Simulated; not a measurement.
Single-point calculation, with input and output: InSb

System: InSb (Pmm2, 2 atoms in the cell).
Method: DFT r2SCAN, scalar-relativistic, plane waves, PAW, no spin polarisation.

The structure derives from an entry of the Crystallography Open Database. It belongs to a series of runs on one base structure; here: bands on a fine mesh, Fermi surface. Figures and captions count atoms from 1; the log counts them from 0 in places.

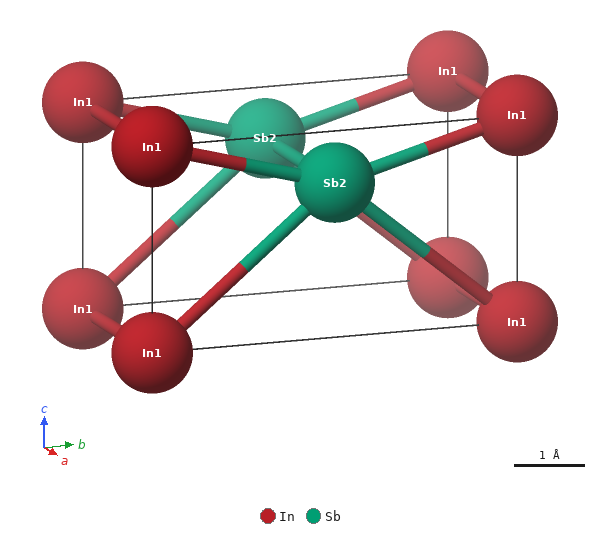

Figure 1. The structure as given in the input (ball-and-stick view of the cell of the calculation, seen slightly off an axis; atoms are numbered from 1 in the order of the input).

### The input
```yaml
crystal:
  lattice:
    - [2.9190008482, 0.0, 0.0]
    - [0.0, 5.6180016324, 0.0]
    - [0.0, 0.0, 3.0660008908]
  atoms:
    - { symbol: In, position: [0.0, 0.0, 0.0] }
    - { symbol: Sb, position: [0.0, 0.5, 0.75] }
basis:
  ecutwfc: 500
  ecutrho_ratio: 4
kpoints:
  mp_grid: { grid: [12, 6, 12] }
hamiltonian:
  xc: r2scan
scf:
  occupations: { method: gaussian, width: 0.05 }
output:
  forces: true
  stress: true
  eigenvalues: true
  eigenstates:
    nscf_kmesh: { grid: [20, 12, 20] }
    de_dk: true
    e_range: [-2.5, 2.5]
  write_density: true
  write_potential: true
  elf: true
  volumetric_format: npy
```

Machine: 4 threads of Arm Neoverse V1, 112 GiB of memory available, shared host.

Command:
```bash
dft run input.yaml --threads 4 --pin off --max-ram 9216MiB --backend cpu --events-out ev --progress --plain --runs-dir out
```

### The program's output
```
Engine: dft, aarch64-unknown-linux-gnu
Pseudopotentials: kind: paw
Pseudopotential: In, paw, valence charge 13, recommended cutoff 500 eV (meta_gga), In.paw
Pseudopotential: Sb, paw, valence charge 15, recommended cutoff 500 eV (meta_gga), Sb.paw
Functional definition: r2SCAN
  parameter k0 = 0.174
  parameter k1 = 0.065
  parameter a1 = 4.9479
  exchange = r2scan_x(k0 = k0, k1 = k1, a1 = a1)
  correlation = r2scan_c
Crystal: 2 atoms, lattice volume = 50.279 Å³
Basis set: ecut = 500 eV, 1281 PW (Γ), exchange–correlation on 96×180×96 points (64 copies of the dense FFT grid, shifted against one another)
Bands: 18, of which v1, the nominal top of the filled ones, is band 14 counted from 1 (13 counted from 0)
Symmetry: 4 space group operations
Space group: Pmm2 (ITA 25), of the structure as read, at distance tolerance 3.7e-5 Å
k-points: 196 of 864 (time reversal used)
Non-local potential: In, projectors of the file, l = 0: 2, l = 1: 2, l = 2: 2, l = 3: 2
Non-local potential: Sb, projectors of the file, l = 0: 2, l = 1: 2, l = 2: 2, l = 3: 2
PAW form: soft (Blöchl's): semilocal exchange-correlation on the pseudo side does not see the compensation charge
PAW frozen core: In, regenerated for the run's functional (the file was generated under x = pbe(κ = 0.804, μ = 0.2195149727645171), c = pbe(β = 0.06672455060314922))
PAW frozen core: Sb, regenerated for the run's functional (the file was generated under x = pbe(κ = 0.804, μ = 0.2195149727645171), c = pbe(β = 0.06672455060314922))
PAW one-centre angular grid: In, 590 points (default); XC on 289 of its mesh's 2783 points in the sphere
PAW one-centre angular grid: Sb, 590 points (default); XC on 160 Gauss nodes
Initial density: superposition of atomic densities (neutral atoms: chi_scale 0, normalization atom), corrected by the library's trained network
Initial wavefunctions: pseudopotential atomic-orbital guess
Functional: x = r2scan, c = r2scan; τ floored in thin density (d = 2e-4 eV/Å³)
SCF iter   1: F=—  HF=-12110.664698 eV  |F-HF|=—  |Δ(HF+E_count)|=         —  Δρ=6.38e-3  dr2=1.34e-2  dr2_τ=4.35e-3  ethr=1.77e-3  ⟨swp⟩=6.0  Hψ=18505  notcnv=0
preconditioner: auto → Kerker (q_TF=auto, 2.475 Å⁻¹)  [metal: Δε(μ)=0.015 eV  Ē_g=15.244 eV  σ=0.050 eV  W_gap=0.17  n_scr=16 (ndim 8)  ℏωp=22.2 eV  f_vac=0.000  D(μ)=1.00/eV (n_scr^D=2)]
SCF iter   2: F=—  HF=-12110.689256 eV  |F-HF|=—  |Δ(HF+E_count)|=   2.46e-2  Δρ=2.97e-3  dr2=3.52e-3  dr2_τ=6.17e-5  ethr=4.79e-5  ⟨swp⟩=2.1  Hψ=7654  notcnv=0  defer=39
SCF iter   3: F=—  HF=-12110.689576 eV  |F-HF|=—  |Δ(HF+E_count)|=   3.20e-4  Δρ=8.96e-4  dr2=4.64e-4  dr2_τ=9.41e-6  ethr=1.26e-5  ⟨swp⟩=2.6  Hψ=5220  notcnv=0  defer=39
SCF iter   4: F=—  HF=-12110.689660 eV  |F-HF|=—  |Δ(HF+E_count)|=   8.33e-5  Δρ=2.61e-4  dr2=4.12e-5  dr2_τ=8.13e-7  ethr=1.66e-6  ⟨swp⟩=2.3  Hψ=4819  notcnv=0  defer=39
SCF iter   5: F=—  HF=-12110.689667 eV  |F-HF|=—  |Δ(HF+E_count)|=   7.53e-6  Δρ=1.19e-4  dr2=8.10e-6  dr2_τ=7.30e-8  ethr=1.47e-7  ⟨swp⟩=2.5  Hψ=5275  notcnv=0  defer=39
SCF iter   6: F=—  HF=-12110.689667 eV  |F-HF|=—  |Δ(HF+E_count)|=   5.63e-7  Δρ=2.50e-5  dr2=3.36e-7  dr2_τ=4.88e-9  ethr=2.89e-8  ⟨swp⟩=2.2  Hψ=4573  notcnv=0  defer=39
SCF iter   7: F=—  HF=-12110.689669 eV  |F-HF|=—  |Δ(HF+E_count)|=   2.37e-6  Δρ=6.63e-6  dr2=2.21e-8  dr2_τ=2.82e-10  ethr=1.20e-9  ⟨swp⟩=2.3  Hψ=5186  notcnv=0  defer=39
SCF iter   8: F=—  HF=-12110.689669 eV  |F-HF|=—  |Δ(HF+E_count)|=   1.62e-8  Δρ=1.77e-6  dr2=2.95e-9  dr2_τ=2.79e-11  ethr=7.91e-11  ⟨swp⟩=2.0  Hψ=6231  notcnv=0  defer=39
SCF iter   9: F=—  HF=-12110.689669 eV  |F-HF|=—  |Δ(HF+E_count)|=  8.75e-10  Δρ=5.13e-7  dr2=1.64e-10  dr2_τ=2.98e-12  ethr=1.05e-11  ⟨swp⟩=2.0  Hψ=4201  notcnv=0  defer=39
SCF iter  10: F=-12110.689669 eV  HF=-12110.689669 eV  |F-HF|=3.64e-12  |Δ(HF+E_count)|=  1.27e-10  Δρ=1.15e-7  dr2=7.94e-12  dr2_τ=2.09e-13  ethr=1.00e-12  ⟨swp⟩=6.0  Hψ=18356  notcnv=0
SCF 1 converged in 10 iterations: F = -12110.689669 eV  dr2 = 7.94e-12
  greatest PAW one-centre occupation: 0.994 electrons in one spin orbital (limit 2), on the Sb atom at site 1 (counted from 0), in its partial waves of l = 2
```

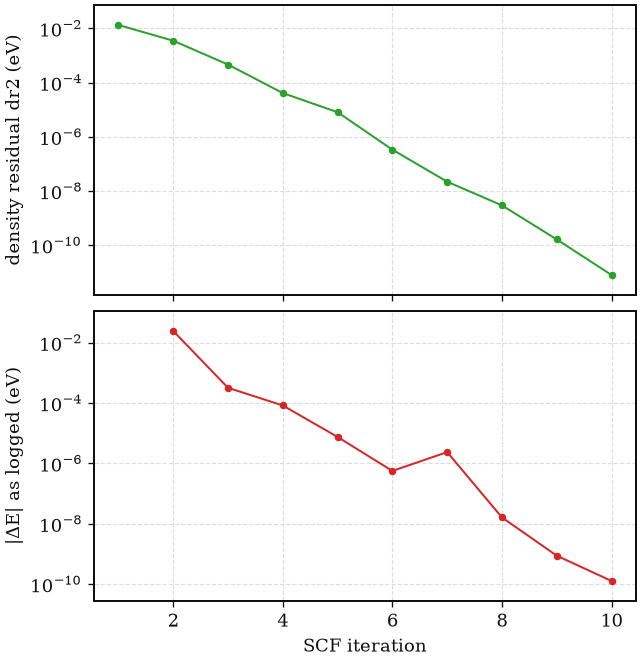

Figure 2. Convergence of the self-consistent field: density residual dr2 and size of the energy change against the SCF iteration. The residual falls at every step.

```
NSCF: frozen V_eff on 847 k-points
SCF converged after 10 iterations
Free energy (F): -12110.689669 eV
Harris-Foulkes:  -12110.689669 eV  (|F-HF|=3.64e-12)
Internal energy: -12110.688315 eV  (E = F + TS)
E sigma→0 (E₀):  -12110.688992 eV
Entropy (-TS):   -0.001354 eV (-0.677 meV/atom)
Fermi energy:    11.630249 eV
--- Per-component energies (eV) ---
  E_band       = -168.478557
  E_kinetic    = 451.503557
  E_local      = -2529.718247  (includes V_loc(G=0)·N_el)
  E_nonlocal   = 730.160386
  E_hartree    = 1097.070881
  E_xc         = -330.249014
  E_vxc        = -212.279510  (∫ρ·V_xc dr)
  E_paw        = -8784.577238  (= ΣΔE_a)
  E_vpaw       = -816.815663  (= ΣTr[D̂ρ^β])
  E_aug_tail   = 0.000007  (compensation charges beyond the density's cutoff)
  E_vtau       = 14.529105  (kinetic-family band-sum trace: ∫τ·v_τ [+ j·A + Jᵃ·Aᵃ] dr)
  E_ewald      = -2746.350230
  E_core_change = 1.471583  (= ΣΔE_core)
  E_smearing   = -0.001354  (= −TS)
  E_closure    = 0.000000  (closes the sum)
  Σ components = -12110.689669   (vs F -12110.689669, Δ=0.00e0)
--- Forces (eV/Å), atoms counted from 1 ---
  atom   1  In     0.00000000     0.00000000     0.12899993
  atom   2  Sb     0.00000000     0.00000000    -0.12899958
  max |Σ_I F_I| component: 3.49e-7 eV/Å
--- Stress (GPa, compression-positive) ---
       10.126096       0.000000       0.000000
        0.000000      11.395411       0.000000
        0.000000       0.000000       3.971873
  P = ⅓ Tr σ = 8.4978 GPa (84.978 kbar)
--- Band table (eV; the first three rows and the last of 196) ---
  k-point 0: bands = ["-18.6533", "-18.4736", "-18.3741", "-18.3605", "-18.3428", "-4.1094", "-3.9115", "-3.4387", "-3.3294", "-3.2181", "-1.4826", "4.6309", "6.0080", "15.4632", "16.8669", "18.3877", "19.1979", "20.9442"]
  k-point 1: bands = ["-18.6458", "-18.4675", "-18.3785", "-18.3641", "-18.3425", "-4.0926", "-3.8857", "-3.4589", "-3.3280", "-3.2307", "-1.3693", "4.7394", "6.1329", "14.0035", "16.9858", "18.8859", "19.1261", "20.9071"]
  k-point 2: bands = ["-18.6273", "-18.4488", "-18.3907", "-18.3739", "-18.3416", "-4.0561", "-3.8068", "-3.5131", "-3.3243", "-3.2649", "-1.0305", "5.0664", "6.4976", "11.7371", "17.2501", "17.3319", "18.4131", "21.1301"]
  k-point 195: bands = ["-18.5266", "-18.4403", "-18.4289", "-18.3395", "-18.2514", "-3.8389", "-3.6739", "-3.6598", "-3.4307", "-2.9651", "5.4870", "7.9143", "8.3362", "9.7177", "11.5179", "11.8193", "14.5463", "16.1385"]
--- Fermi surface from the table of eigenstates, both spin states counted (twice the sheets' area in a run without spin) ---
  How far the three rows differ hints at the mesh's error and does not bound it.
  reading                E - E_F (eV)   area (Å⁻²)  resistivity times mean free path along x, y, z (Ω·m²), under one mean free path over the surface
  by tetrahedra               -0.0338       36.440  7.8785e-16  9.2216e-16  8.1819e-16
  by the states' slopes  not read: the table lacks a row of a band that the level cuts (widen output.eigenstates.e_range, raise output.eigenstates.top_band)
  on every second point       -0.0322       31.887  9.3868e-16  1.0747e-15  8.8242e-16
```

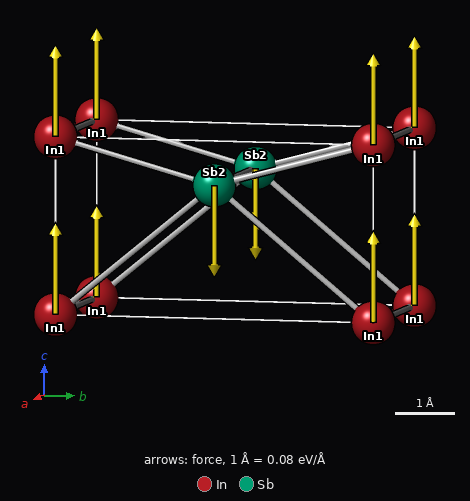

Figure 3. Forces on the atoms as yellow arrows (ball-and-stick view of the cell of the calculation, seen slightly off an axis; atoms are numbered from 1 in the order of the input). The largest act on In1 (0.13 eV/Å); Sb2 (0.13 eV/Å). The geometry is not a stationary point of this energy.

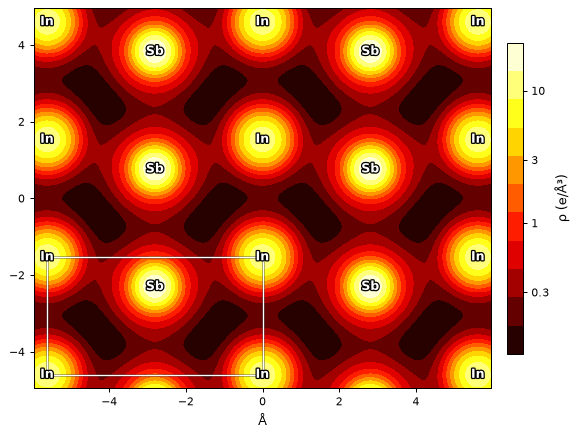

Figure 4. Valence pseudo-density on the (100) plane of the conventional cell. In–Sb (2.91 Å): ρ is about 0.29 e/Å³ halfway. Sb–Sb (3.07 Å): ρ is about 0.27 e/Å³ halfway. Away from the nuclei the density in this plane falls to 0.1 e/Å³ at its lowest. In a PAW calculation such maps are meaningful between the atoms, not at the nuclei.

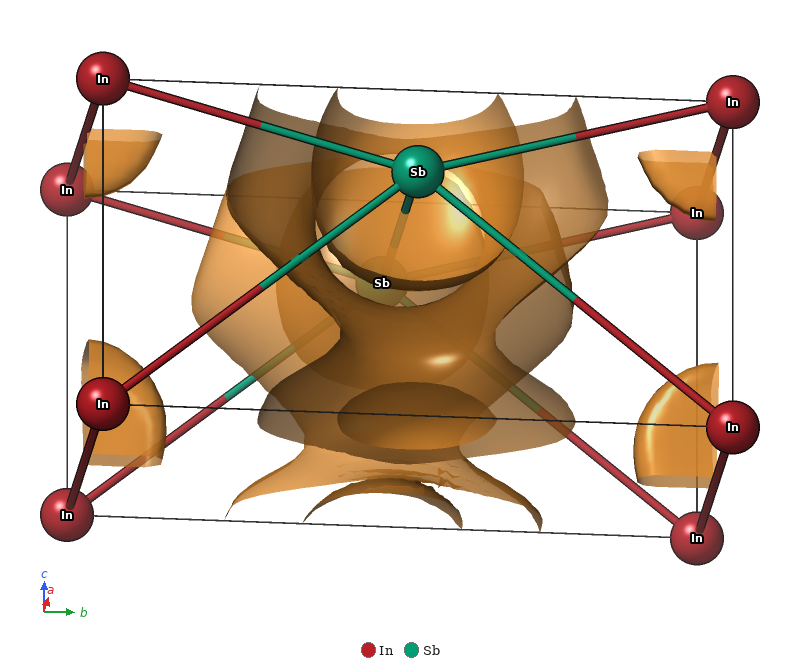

Figure 5. Isosurface of the electron localisation function at 0.4 (orange), seen at an oblique angle. Core shells and regions of very low density are left out. Sticks mark near contacts. The outline is the cell set on symmetry axes. Values along the shortest contacts: In–Sb (2.91 Å): the ELF is about 0.55 at the midpoint (metallic bonding. In–In (2.92 Å): the ELF is about 0.45 at the midpoint, which marks nearly free electrons, as in a simple metal.

### Summary

```tsv
quantity	value
outcome	converged
space group (tolerance 0.01 Å)	Pmm2 (25)
electrons treated	28
free energy	−12110.6897 eV
Fermi energy	11.630 eV
gap on the k-point mesh	none (metallic)
pressure	8.50 GPa
largest force (length of the vector)	0.129 eV/Å
wall time	53 s (CPU time 3.3 min)
peak memory	0.89 GiB
```
